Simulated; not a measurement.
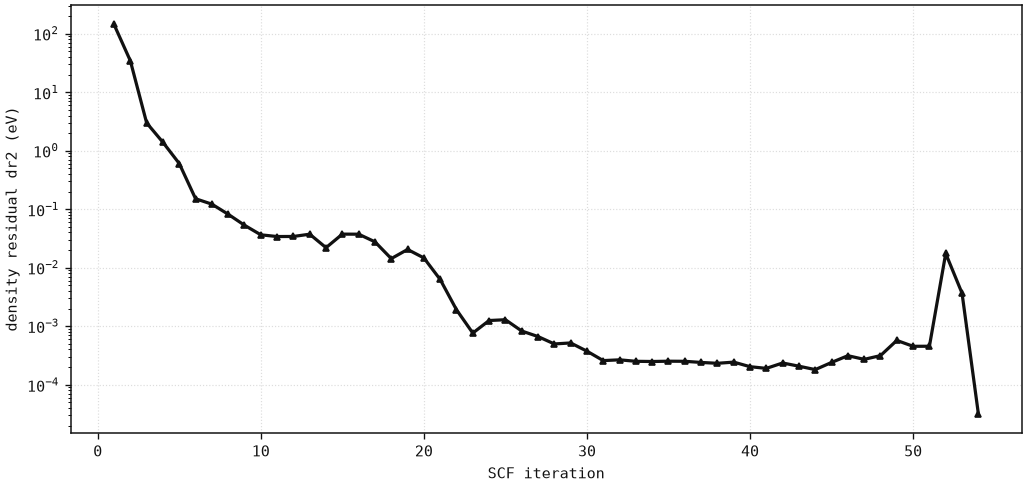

Figure. SCF iterations of a calculation: density residual dr2. MnCo$_{2}$O$_{6}$ (C2/m, 9 atoms in the cell); DFT r2SCAN, scalar-relativistic, plane waves, PAW; cutoff 500 eV, 6×6×4 k-mesh, Gaussian smearing of 0.1 eV, collinear spins. dr2 is the charge part; the magnetisation has a residual of its own.

It was still iterating, at step 54, when the time limit ended it. The residual goes from 140 at the first step to 3 × 10⁻⁵ at the last. After iteration 51 the program gave up density mixing and went on by direct minimisation of the free energy. The program keeps the magnetisation out of the quasi-Newton mixer until iteration 6 and then restarts the mixer with it. The residual starts near 100 and ends near 3 × 10⁻⁵ eV.

Run time: the r2SCAN single point behind this was stopped at its time limit after 4.9 min of wall time on 2 threads of Intel Xeon Platinum 8488C (Sapphire Rapids). Shared host; development build.
